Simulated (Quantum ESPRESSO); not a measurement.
# Band-structure run, with input and output: GdNi (part 1 of 2)

System: GdNi (Cmcm, 4 atoms in the cell).
Method: Kohn-Sham DFT of a periodic cell, rev-vdW-DF2, SSSP 1.3 efficiency PBE, spin-polarised (Quantum ESPRESSO 7.5).

The structure derives from an entry of the Crystallography Open Database.

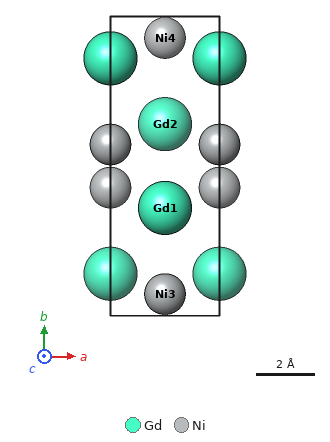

**Figure 1.** The structure (spheres-only view of the cell 2 times as large as that of the calculation, set on its symmetry axes, along the c axis; atoms are numbered from 1 in the order of the input). An atom can appear more than once, as a periodic image.

**Summary**

| quantity | value |
| --- | --- |
| outcome | converged |
| space group (tolerance 0.01 Å) | Cmcm (63) |
| electrons treated | 72 |
| free energy | −27865.1965 eV |
| Fermi energy | 14.419 eV |
| gap on the k-point mesh | none (metallic) |
| net moment of the cell | 14.61 μB |
| integrated absolute moment | 14.73 μB |
| pressure | −2.21 GPa |
| largest force (length of the vector) | 0.131 eV/Å |
| hardware | 1 thread of INTEL XEON PLATINUM @ 2.30GHz (Emerald Rapids), 24 GiB of memory available, shared host |
| wall time | 12 min |
| peak memory | 0.95 GiB |

Further notes kept with the run: potentials made for another functional; eigenvalues not converged. Points of doubt noted for this run: coarse mesh; potentials made for another functional. The k-point mesh is coarse for a cell of this size, so the results may not be converged.

**Input file**
```
&CONTROL
  calculation = 'scf'
  prefix = 'pwscf'
  outdir = './tmp'
  pseudo_dir = './pseudo'
  tprnfor = .true.
  tstress = .true.
  disk_io = 'low'
/
&SYSTEM
  ibrav = 0
  nat = 4
  ntyp = 2
  ecutwfc = 55
  ecutrho = 440
  nbnd = 51
  input_dft = 'vdw-df2-b86r'
  occupations = 'smearing'
  smearing = 'fd'
  degauss = 0.00367493
  nspin = 2
  starting_magnetization(1) = 0.3889
  starting_magnetization(2) = 0.0556
/
&ELECTRONS
  conv_thr = 8d-10
  electron_maxstep = 120
  mixing_beta = 0.3
/
ATOMIC_SPECIES
Gd   157.2500 Gd.paw.z_18.atompaw.wentzcovitch.v1.2.upf
Ni    58.6934 ni_pbe_v1.4.uspp.F.UPF
CELL_PARAMETERS angstrom
   1.8890000000   -5.1825000000    0.0000000000
   1.8890000000    5.1825000000    0.0000000000
   0.0000000000    0.0000000000    4.2210000000
ATOMIC_POSITIONS crystal
Gd     0.1400000000    0.8600000000    0.7500000000
Gd     0.8600000000    0.1400000000    0.2500000000
Ni     0.4280000000    0.5720000000    0.7500000000
Ni     0.5720000000    0.4280000000    0.2500000000
K_POINTS automatic
4 4 3 0 0 0
```

**File bands.in**
```
&CONTROL
  calculation = 'bands'
  prefix = 'pwscf'
  outdir = './tmp'
  pseudo_dir = './pseudo'
  disk_io = 'low'
  verbosity = 'high'
/
&SYSTEM
  ibrav = 0
  nat = 4
  ntyp = 2
  ecutwfc = 55
  ecutrho = 440
  nbnd = 51
  input_dft = 'vdw-df2-b86r'
  occupations = 'smearing'
  smearing = 'fd'
  degauss = 0.00367493
  nspin = 2
  starting_magnetization(1) = 0.3889
  starting_magnetization(2) = 0.0556
/
&ELECTRONS
  conv_thr = 1d-08
  electron_maxstep = 120
  mixing_beta = 0.3
  diago_full_acc = .true.
/
ATOMIC_SPECIES
Gd   157.2500 Gd.paw.z_18.atompaw.wentzcovitch.v1.2.upf
Ni    58.6934 ni_pbe_v1.4.uspp.F.UPF
CELL_PARAMETERS angstrom
   1.8890000000   -5.1825000000    0.0000000000
   1.8890000000    5.1825000000    0.0000000000
   0.0000000000    0.0000000000    4.2210000000
ATOMIC_POSITIONS crystal
Gd     0.1400000000    0.8600000000    0.7500000000
Gd     0.8600000000    0.1400000000    0.2500000000
Ni     0.4280000000    0.5720000000    0.7500000000
Ni     0.5720000000    0.4280000000    0.2500000000
K_POINTS crystal
60
 0.0000000000  0.0000000000  0.0000000000 1
 0.0472023859  0.0472023859  0.0000000000 1
 0.0944047717  0.0944047717  0.0000000000 1
 0.1416071576  0.1416071576  0.0000000000 1
 0.1888095435  0.1888095435  0.0000000000 1
 0.2360119293  0.2360119293  0.0000000000 1
 0.2832143152  0.2832143152  0.0000000000 1
 0.0000000000  0.5000000000  0.0000000000 1
 0.0000000000  0.5000000000  0.1000000000 1
 0.0000000000  0.5000000000  0.2000000000 1
 0.0000000000  0.5000000000  0.3000000000 1
 0.0000000000  0.5000000000  0.4000000000 1
 0.0000000000  0.5000000000  0.5000000000 1
 0.1416071576  0.3916071576  0.5000000000 1
 0.2832143152  0.2832143152  0.5000000000 1
 0.2360119293  0.2360119293  0.5000000000 1
 0.1888095435  0.1888095435  0.5000000000 1
 0.1416071576  0.1416071576  0.5000000000 1
 0.0944047717  0.0944047717  0.5000000000 1
 0.0472023859  0.0472023859  0.5000000000 1
 0.0000000000  0.0000000000  0.5000000000 1
 0.0000000000  0.0000000000  0.4000000000 1
 0.0000000000  0.0000000000  0.3000000000 1
 0.0000000000  0.0000000000  0.2000000000 1
 0.0000000000  0.0000000000  0.1000000000 1
 0.0000000000  0.0000000000  0.0000000000 1
-0.1250000000  0.1250000000  0.0000000000 1
-0.2500000000  0.2500000000  0.0000000000 1
-0.3750000000  0.3750000000  0.0000000000 1
-0.5000000000  0.5000000000  0.0000000000 1
-0.4566428630  0.5433571370  0.0000000000 1
-0.4132857261  0.5867142739  0.0000000000 1
-0.3699285891  0.6300714109  0.0000000000 1
-0.3265714522  0.6734285478  0.0000000000 1
-0.2832143152  0.7167856848  0.0000000000 1
-0.2832143152  0.7167856848  0.0833333333 1
-0.2832143152  0.7167856848  0.1666666667 1
-0.2832143152  0.7167856848  0.2500000000 1
-0.2832143152  0.7167856848  0.3333333333 1
-0.2832143152  0.7167856848  0.4166666667 1
-0.2832143152  0.7167856848  0.5000000000 1
-0.3193452627  0.6806547373  0.5000000000 1
-0.3554762101  0.6445237899  0.5000000000 1
-0.3916071576  0.6083928424  0.5000000000 1
-0.4277381051  0.5722618949  0.5000000000 1
-0.4638690525  0.5361309475  0.5000000000 1
-0.5000000000  0.5000000000  0.5000000000 1
-0.5000000000  0.5000000000  0.4285714286 1
-0.5000000000  0.5000000000  0.3571428571 1
-0.5000000000  0.5000000000  0.2857142857 1
-0.5000000000  0.5000000000  0.2142857143 1
-0.5000000000  0.5000000000  0.1428571429 1
-0.5000000000  0.5000000000  0.0714285714 1
-0.5000000000  0.5000000000  0.0000000000 1
 0.0000000000  0.0000000000  0.5000000000 1
-0.1000000000  0.1000000000  0.5000000000 1
-0.2000000000  0.2000000000  0.5000000000 1
-0.3000000000  0.3000000000  0.5000000000 1
-0.4000000000  0.4000000000  0.5000000000 1
-0.5000000000  0.5000000000  0.5000000000 1
```

Command:
```bash
OMP_NUM_THREADS=1 pw.x -in pw.in > pw.out
OMP_NUM_THREADS=1 pw.x -in bands.in > bands.out
```

**What the program printed**
```
This program is part of the open-source Quantum ESPRESSO suite
     for quantum simulation of materials; please cite
         "P. Giannozzi et al., J. Phys.:Condens. Matter 21 395502 (2009);
         "P. Giannozzi et al., J. Phys.:Condens. Matter 29 465901 (2017);
         "P. Giannozzi et al., J. Chem. Phys. 152 154105 (2020);
          URL
     in publications or presentations arising from this work. More details at

     file Gd.paw.z_18.atompaw.wentzcovitch.v1.2.upf: wavefunction(s)  6S 0P 5D 0D 4F 0F renormalized

     IMPORTANT: XC functional enforced from input :
     Exchange-correlation= VDW-DF2-B86R
                           (   1   4  26   0   2   0   0)
     Any further DFT definition will be discarded
     Please, verify this is what you really want

     Message from routine setup:
     using ibrav=0 with symmetry is DISCOURAGED, use correct ibrav instead

     G-vector sticks info
     --------------------
     sticks:   dense  smooth     PW     G-vecs:    dense   smooth      PW
     Sum        2439    1227    385                86959    30671    5469

     Using Slab Decomposition

     bravais-lattice index     =            0
     lattice parameter (alat)  =      10.4238  a.u.
     unit-cell volume          =     557.7161 (a.u.)^3
     number of atoms/cell      =            4
     number of atomic types    =            2
     number of electrons       =        72.00
     number of Kohn-Sham states=           51
     kinetic-energy cutoff     =      55.0000  Ry
     charge density cutoff     =     440.0000  Ry
     scf convergence threshold =      8.0E-10
     mixing beta               =       0.3000
     number of iterations used =            8  plain     mixing
     Exchange-correlation= VDW-DF2-B86R
                           (   1   4  26   0   2   0   0)

     celldm(1)=  10.423793  celldm(2)=   0.000000  celldm(3)=   0.000000
     celldm(4)=   0.000000  celldm(5)=   0.000000  celldm(6)=   0.000000

     crystal axes: (cart. coord. in units of alat)
               a(1) = (   0.342456  -0.939534   0.000000 )
               a(2) = (   0.342456   0.939534   0.000000 )
               a(3) = (   0.000000   0.000000   0.765224 )

     reciprocal axes: (cart. coord. in units 2 pi/alat)
               b(1) = (  1.460041 -0.532179  0.000000 )
               b(2) = (  1.460041  0.532179 -0.000000 )
               b(3) = ( -0.000000  0.000000  1.306807 )

     PseudoPot. # 1 for Gd read from file:
     Gd.paw.z_18.atompaw.wentzcovitch.v1.2.upf
     Pseudo is Projector augmented-wave + core cor, Zval = 18.0
     Generated using ATOMPAW code
     Shape of augmentation charge: BESSEL
     Using radial grid of 1110 points,  8 beta functions with:
                l(1) =   0
                l(2) =   0
                l(3) =   1
                l(4) =   1
                l(5) =   2
                l(6) =   2
                l(7) =   3
                l(8) =   3
     Q(r) pseudized with 0 coefficients

     PseudoPot. # 2 for Ni read from file:
     ni_pbe_v1.4.uspp.F.UPF
     Pseudo is Ultrasoft + core correction, Zval = 18.0
     Generated by new atomic code, or converted to UPF format
     Using radial grid of  865 points,  6 beta functions with:
                l(1) =   0
                l(2) =   0
                l(3) =   1
                l(4) =   1
                l(5) =   2
                l(6) =   2
     Q(r) pseudized with 10 coefficients,  rinner =    0.980   0.980   0.980
                                                       0.980   0.980

     atomic species   valence    mass     pseudopotential
     Gd               18.00   157.25000     Gd( 1.00)
     Ni               18.00    58.69340     Ni( 1.00)

     Starting magnetic structure
     atomic species   magnetization
     Gd              0.389
     Ni              0.056

      8 Sym. Ops., with inversion, found ( 4 have fractional translation)

   Cartesian axes

     site n.     atom                  positions (alat units)
         1        Gd     tau(   1) = (   0.3424562   0.6764643   0.5739178  )
         2        Gd     tau(   2) = (   0.3424562  -0.6764643   0.1913059  )
         3        Ni     tau(   3) = (   0.3424562   0.1352929   0.5739178  )
         4        Ni     tau(   4) = (   0.3424562  -0.1352929   0.1913059  )

     number of k points=    14  Fermi-Dirac smearing, width (Ry)=  0.0037
                       cart. coord. in units 2pi/alat
        k(    1) = (   0.0000000   0.0000000   0.0000000), wk =   0.0208333
        k(    2) = (   0.0000000   0.0000000   0.4356024), wk =   0.0416667
        k(    3) = (   0.3650102   0.1330447   0.0000000), wk =   0.0833333
        k(    4) = (   0.3650102   0.1330447   0.4356024), wk =   0.1666667
        k(    5) = (  -0.7300203  -0.2660894   0.0000000), wk =   0.0416667
        k(    6) = (  -0.7300203  -0.2660894   0.4356024), wk =   0.0833333
        k(    7) = (   0.7300203   0.0000000   0.0000000), wk =   0.0416667
        k(    8) = (   0.7300203   0.0000000   0.4356024), wk =   0.0833333
        k(    9) = (  -0.3650102  -0.3991341   0.0000000), wk =   0.0833333
        k(   10) = (  -0.3650102  -0.3991341   0.4356024), wk =   0.1666667
        k(   11) = (   0.0000000  -0.2660894   0.0000000), wk =   0.0416667
        k(   12) = (   0.0000000  -0.2660894   0.4356024), wk =   0.0833333
        k(   13) = (  -1.4600407   0.0000000   0.0000000), wk =   0.0208333
        k(   14) = (  -1.4600407   0.0000000   0.4356024), wk =   0.0416667

     Dense  grid:    86959 G-vectors     FFT dimensions: (  72,  72,  54)

     Smooth grid:    30671 G-vectors     FFT dimensions: (  50,  50,  40)

     Check: negative core charge=   -0.000006
     Generating pointlists ...
     new r_m :   0.2167 (alat units)  2.2588 (a.u.) for type    1
     new r_m :   0.1933 (alat units)  2.0150 (a.u.) for type    2

     Initial potential from superposition of free atoms

     starting charge      67.9897, renormalised to      72.0000

     %%%%%%%%%%%%%%%%%%%%%%%%%%%%%%%%%%%%%%%%%%%%%%%%%%%%%%%%%%%%%%%%%%%%%%%%
     %                                                                      %
     % You are using vdW-DF, which was implemented by the Thonhauser group. %
     % Please cite the following two papers that made this development      %
     % possible and the two reviews that describe the various versions:     %
     %                                                                      %
     %   T. Thonhauser et al., PRL 115, 136402 (2015).                      %
     %   T. Thonhauser et al., PRB 76, 125112 (2007).                       %
     %   K. Berland et al., Rep. Prog. Phys. 78, 066501 (2015).             %
     %   D.C. Langreth et al., J. Phys.: Condens. Matter 21, 084203 (2009). %
     %                                                                      %
     % If you are calculating stress with vdW-DF, please also cite:         %
     %                                                                      %
     %   R. Sabatini et al., J. Phys.: Condens. Matter 24, 424209 (2012).   %
     %   C.M. Frostenson et al., Electr. Struct. 4, 014001 (2022).          %
     %                                                                      %
     %%%%%%%%%%%%%%%%%%%%%%%%%%%%%%%%%%%%%%%%%%%%%%%%%%%%%%%%%%%%%%%%%%%%%%%%

     %%%%%%%%%%%%%%%%%%%%%%%%%%%%%%%%%%%%%%%%%%%%%%%%%%%%%%%%%%%%%%%%%%%%%%%%
     %                                                                      %
     %  vdW-DF NEWS:                                                        %
     %                                                                      %
     %  * vdW-DF3 is now available. DOI: 10.1021/acs.jctc.0c00471           %
     %    use with input_dft = 'vdW-DF3-opt1' or 'vdW-DF3-opt2'             %
     %                                                                      %
     %  * Unscreened and range-separated hybrid vdW-DF-cx functionals       %
     %    DOI: 10.1063/1.4986522 and 10.1088/1361-648X/ac2ad2               %
     %    use with input_dft = 'vdW-DF-cx0'    and 'vdW-DF-ahcx'            %
     %  * Unscreened and range-separated hybrid vdW-DF2-b86r functionals    %
     %    DOI: 10.1063/1.4986522 and DOI: 10.1103/PhysRevX.12.041003        %
     %    use with input_dft = 'vdW-DF2-br0' and 'vdW-DF2-ahbr'             %
     %                                                                      %
     %%%%%%%%%%%%%%%%%%%%%%%%%%%%%%%%%%%%%%%%%%%%%%%%%%%%%%%%%%%%%%%%%%%%%%%%

     Starting wfcs are   90 randomized atomic wfcs

     Self-consistent Calculation

     iteration #  1     ecut=    55.00 Ry     beta= 0.30
     Davidson diagonalization with overlap
     ethr =  1.00E-02,  avg # of iterations =  3.7

     total energy              =   -2030.14275786 Ry
     estimated scf accuracy    <      51.94748203 Ry

     total magnetization       =    14.10 Bohr mag/cell
     absolute magnetization    =    14.10 Bohr mag/cell

     iteration #  2     ecut=    55.00 Ry     beta= 0.30
     Davidson diagonalization with overlap
     ethr =  1.00E-02,  avg # of iterations =  3.3

     total energy              =   -2047.84515439 Ry
     estimated scf accuracy    <      26.99055264 Ry

     total magnetization       =    14.36 Bohr mag/cell
     absolute magnetization    =    14.44 Bohr mag/cell

     iteration #  3     ecut=    55.00 Ry     beta= 0.30
     Davidson diagonalization with overlap
     ethr =  1.00E-02,  avg # of iterations =  2.0

     total energy              =   -2046.98209148 Ry
     estimated scf accuracy    <       6.64051452 Ry

     total magnetization       =    13.38 Bohr mag/cell
     absolute magnetization    =    13.39 Bohr mag/cell

     iteration #  4     ecut=    55.00 Ry     beta= 0.30
     Davidson diagonalization with overlap
     ethr =  9.22E-03,  avg # of iterations =  2.0

     total energy              =   -2048.04762961 Ry
     estimated scf accuracy    <       0.64387663 Ry

     total magnetization       =    14.96 Bohr mag/cell
     absolute magnetization    =    14.96 Bohr mag/cell

     iteration #  5     ecut=    55.00 Ry     beta= 0.30
     Davidson diagonalization with overlap
     ethr =  8.94E-04,  avg # of iterations =  3.0

     total energy              =   -2047.60297534 Ry
     estimated scf accuracy    <       1.06355147 Ry

     total magnetization       =    15.00 Bohr mag/cell
     absolute magnetization    =    15.00 Bohr mag/cell

     iteration #  6     ecut=    55.00 Ry     beta= 0.30
     Davidson diagonalization with overlap
     ethr =  8.94E-04,  avg # of iterations =  3.5

     total energy              =   -2047.62622085 Ry
     estimated scf accuracy    <       4.12120459 Ry

     total magnetization       =    14.69 Bohr mag/cell
     absolute magnetization    =    14.70 Bohr mag/cell

     iteration #  7     ecut=    55.00 Ry     beta= 0.30
     Davidson diagonalization with overlap
     ethr =  8.94E-04,  avg # of iterations =  2.8

     total energy              =   -2048.05854718 Ry
     estimated scf accuracy    <       0.09340530 Ry

     total magnetization       =    14.74 Bohr mag/cell
     absolute magnetization    =    14.74 Bohr mag/cell

     iteration #  8     ecut=    55.00 Ry     beta= 0.30
     Davidson diagonalization with overlap
     ethr =  1.30E-04,  avg # of iterations =  3.1

     total energy              =   -2048.02521744 Ry
     estimated scf accuracy    <       0.20558568 Ry

     total magnetization       =    14.62 Bohr mag/cell
     absolute magnetization    =    14.62 Bohr mag/cell

     iteration #  9     ecut=    55.00 Ry     beta= 0.30
     Davidson diagonalization with overlap
     ethr =  1.30E-04,  avg # of iterations =  2.0

     total energy              =   -2048.05206700 Ry
     estimated scf accuracy    <       0.05918723 Ry

     total magnetization       =    14.61 Bohr mag/cell
     absolute magnetization    =    14.64 Bohr mag/cell

     iteration # 10     ecut=    55.00 Ry     beta= 0.30
     Davidson diagonalization with overlap
     ethr =  8.22E-05,  avg # of iterations =  1.0

     total energy              =   -2048.05378027 Ry
     estimated scf accuracy    <       0.00673699 Ry

     total magnetization       =    14.60 Bohr mag/cell
     absolute magnetization    =    14.63 Bohr mag/cell

     iteration # 11     ecut=    55.00 Ry     beta= 0.30
     Davidson diagonalization with overlap
     ethr =  9.36E-06,  avg # of iterations =  2.8

     total energy              =   -2048.05405747 Ry
     estimated scf accuracy    <       0.00044307 Ry

     total magnetization       =    14.60 Bohr mag/cell
     absolute magnetization    =    14.65 Bohr mag/cell

     iteration # 12     ecut=    55.00 Ry     beta= 0.30
     Davidson diagonalization with overlap
     ethr =  6.15E-07,  avg # of iterations =  5.2

     total energy              =   -2048.05408356 Ry
     estimated scf accuracy    <       0.00064119 Ry

     total magnetization       =    14.60 Bohr mag/cell
     absolute magnetization    =    14.67 Bohr mag/cell

     iteration # 13     ecut=    55.00 Ry     beta= 0.30
     Davidson diagonalization with overlap
     ethr =  6.15E-07,  avg # of iterations =  1.3

     total energy              =   -2048.05417360 Ry
     estimated scf accuracy    <       0.00008050 Ry

     total magnetization       =    14.60 Bohr mag/cell
     absolute magnetization    =    14.68 Bohr mag/cell

     iteration # 14     ecut=    55.00 Ry     beta= 0.30
     Davidson diagonalization with overlap
     ethr =  1.12E-07,  avg # of iterations =  2.5

     total energy              =   -2048.05409331 Ry
     estimated scf accuracy    <       0.00063093 Ry

     total magnetization       =    14.60 Bohr mag/cell
     absolute magnetization    =    14.72 Bohr mag/cell

     iteration # 15     ecut=    55.00 Ry     beta= 0.30
     Davidson diagonalization with overlap
     ethr =  1.12E-07,  avg # of iterations =  2.6

     total energy              =   -2048.05415755 Ry
     estimated scf accuracy    <       0.00008573 Ry

     total magnetization       =    14.60 Bohr mag/cell
     absolute magnetization    =    14.72 Bohr mag/cell

     iteration # 16     ecut=    55.00 Ry     beta= 0.30
     Davidson diagonalization with overlap
     ethr =  1.12E-07,  avg # of iterations =  1.0

     total energy              =   -2048.05416573 Ry
     estimated scf accuracy    <       0.00000149 Ry

     total magnetization       =    14.60 Bohr mag/cell
     absolute magnetization    =    14.72 Bohr mag/cell

     iteration # 17     ecut=    55.00 Ry     beta= 0.30
     Davidson diagonalization with overlap
     ethr =  2.07E-09,  avg # of iterations =  2.5

     total energy              =   -2048.05416549 Ry
     estimated scf accuracy    <       0.00000416 Ry

     total magnetization       =    14.60 Bohr mag/cell
     absolute magnetization    =    14.72 Bohr mag/cell
```
